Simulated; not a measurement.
# Li3Sn: what the electrons do

Space group Fm-3m; the calculation finds a residual pressure of about −2 GPa at this fixed cell. The cell comes from a database of computed structures, not from a measurement.

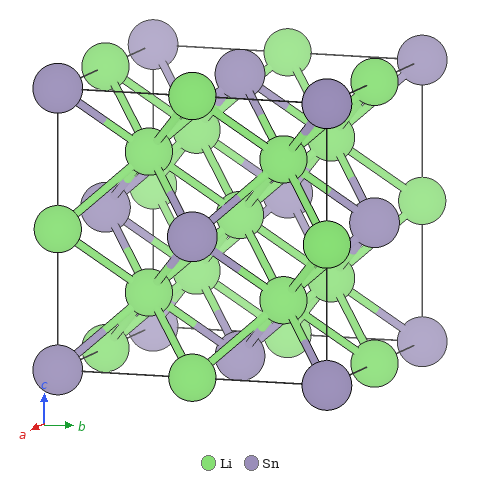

The conventional cell.

Input

```
crystal:
  lattice:
    - [0.0, 3.27187208, 3.27187208]
    - [3.27187208, 0.0, 3.27187208]
    - [3.27187208, 3.27187208, 0.0]
  atoms:
    - { symbol: Li, position: [0.25, 0.25, 0.25] }
    - { symbol: Li, position: [0.75, 0.75, 0.75] }
    - { symbol: Li, position: [0.5, 0.5, 0.5] }
    - { symbol: Sn, position: [0.0, 0.0, 0.0] }
basis:
  ecutwfc: 420
  fft_grid_basis: typed
kpoints:
  mp_grid: { grid: [10, 10, 10] }
hamiltonian:
  xc: lda
  pseudopotentials: { kind: paw }
scf:
  occupations: { method: gaussian, width: 0.05 }
output:
  forces: true
  stress: true
  eigenvalues: true
  bader: true
  write_density: true
  volumetric_format: npy
  elf: true
```

Launched as:

```sh
dft run input.yaml --threads 1 --pin off --max-ram 2560MiB --backend cpu --events-out ev --progress --plain --runs-dir out
```

The picture shows the conventional cell (a = 6.54 Å, b = 6.54 Å, c = 6.54 Å, α = 90.00°, β = 90.00°, γ = 90.00°).

Computed with DFT LDA, scalar-relativistic, plane waves, PAW.

Core electrons are frozen (PAW), so the maps are meaningful between the atoms, not at the nuclei.

## 1. Bonding charge

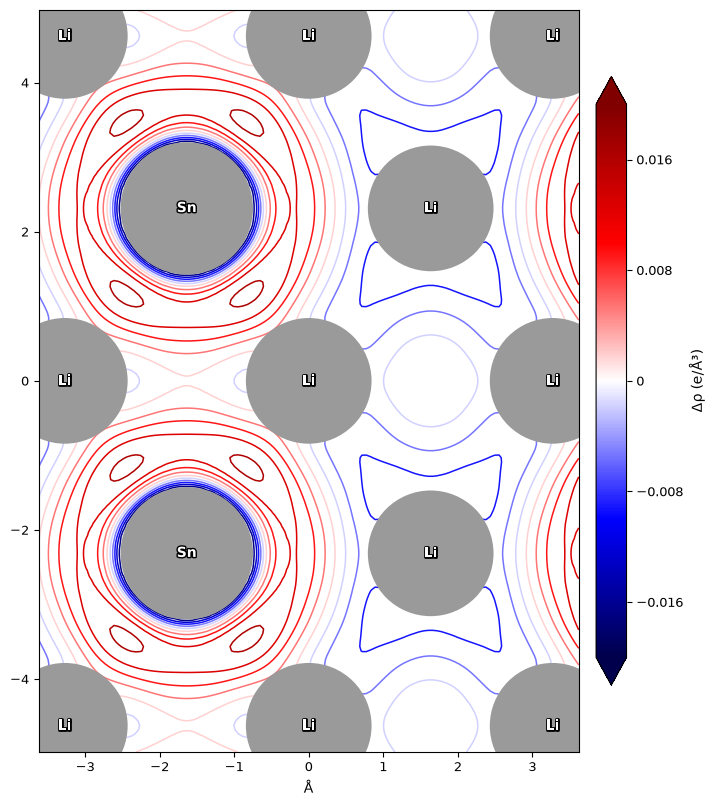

Bonding charge density, ρ(crystal) − Σ ρ(neutral atoms): a map on the (101) plane of the conventional cell, with grey discs over the atomic cores. Cores are masked to 0.8 Å (Li) and 0.9 Å (Sn).

Question: Where does charge go when the atoms form this crystal?

Answer: Li–Li (2.83 Å): Δρ is −0.010 e/Å³ at the midpoint.
- Li–Sn (2.83 Å): Δρ is +0.017 e/Å³ at the midpoint.
- Over the whole cell, outside the masked cores, the largest gain, 0.017 e/Å³, lies 1.4 Å from a lithium nucleus and 1.5 Å from a tin one, and the largest loss lies at the edge of the masked core of Sn.
- In all about 0.07 e an atom is rearranged against the free atoms.
- Bader charges: Li +0.80 and Sn −2.41 e. Among metals such charges hang on how the charge between the atoms is shared out.

## 2. States by energy

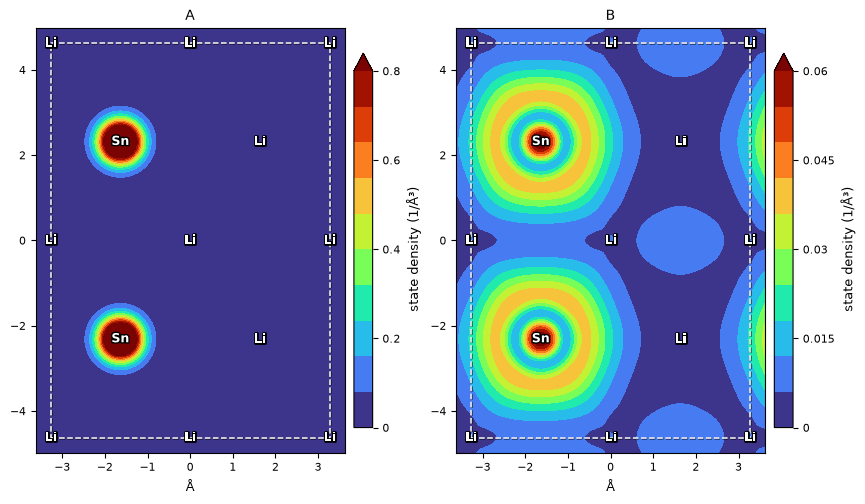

Li3Sn: densities of the states in two energy windows, on the (110) plane of the conventional cell.

Question: Match the panels to the energy ranges (zero at the Fermi level): −20.47 to −20.39 eV and 0.0 to +1.2 eV.

Answer: Panel A: −20.47 to −20.39 eV, a separate group of bands (semicore or deep states), mainly Sn 4d (over 95 %).
Panel B: 0.0 to +1.2 eV, the empty states just over the Fermi level, mainly Sn 5p (95 %).
The characters are Löwdin shares on a minimal set of atomic orbitals.

## 3. Change of volume

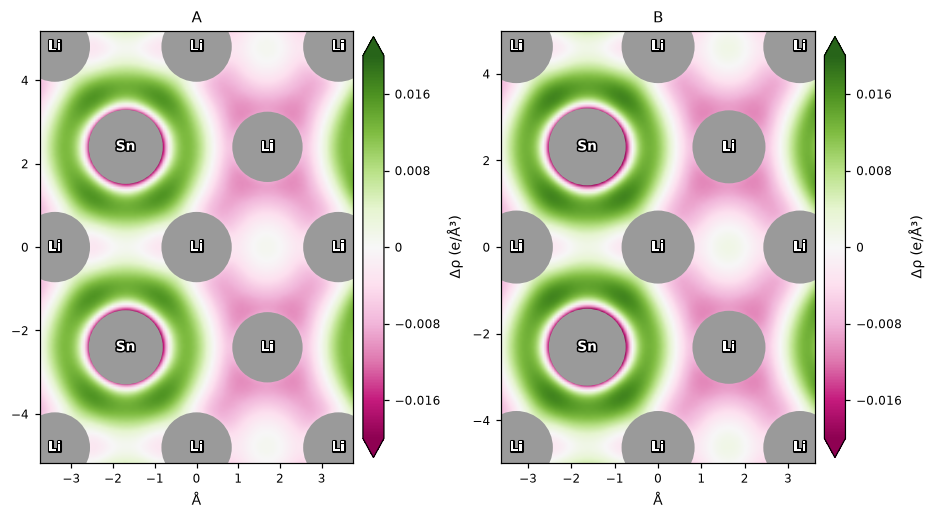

Li3Sn: deformation density on the (110) plane of the conventional cell at two volumes, with the same fractional coordinates and one colour scale. Grey discs cover the cores.

Question: Which panel is the larger cell, by how much, and what changes?

Answer: A is the larger cell: A has 112 % of the volume of B.
- From B to A, Li–Sn goes from 2.83 to 2.94 Å, and Δρ at its midpoint from +0.017 to +0.016 e/Å³.
- The pressure is −2.1 GPa in B and −4.4 GPa in A.
- The rearranged charge is 0.07 e an atom in B and 0.07 e in A.

## 4. Moving an atom

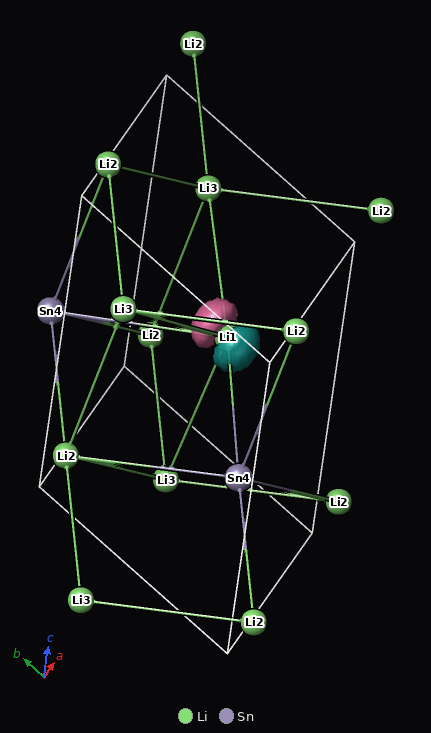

Li3Sn: one atom of the 4-atom cell (and its periodic copies) was moved a little. Density after less density before, teal at +0.5 and pink at −0.5 e/Å³, seen at an oblique angle; cell a = 4.63 Å, b = 4.63 Å, c = 4.63 Å, α = 60.00°, β = 60.00°, γ = 60.00°. The lobes lie largely inside the PAW sphere, where the density is a smoothed one.

Question: Find the displaced atom and its direction.

Answer: Li1 moved towards the teal lobe, down and to the right in the picture. In the run the shift was 0.10 Å roughly along [0 −1 0] in the axes of the cell drawn.

Question: How much does the computed force on the atom change?

Answer: The force on it changes by 0.24 eV/Å along the move, against it: a stiffness of about 2.4 eV/Å² for this sublattice shift.

## 5. Putting it together

The two pressures give a mean stiffness −ΔP/Δln V of about 20 GPa over this range, with the atoms held at their fractional positions.

Time and hardware: 4 timed runs behind this (inputs of 4 atoms) took 6.2 s to 2.2 min of wall time each, on one thread of Arm Neoverse N1. The hosts were shared with other jobs. The program was a development build.
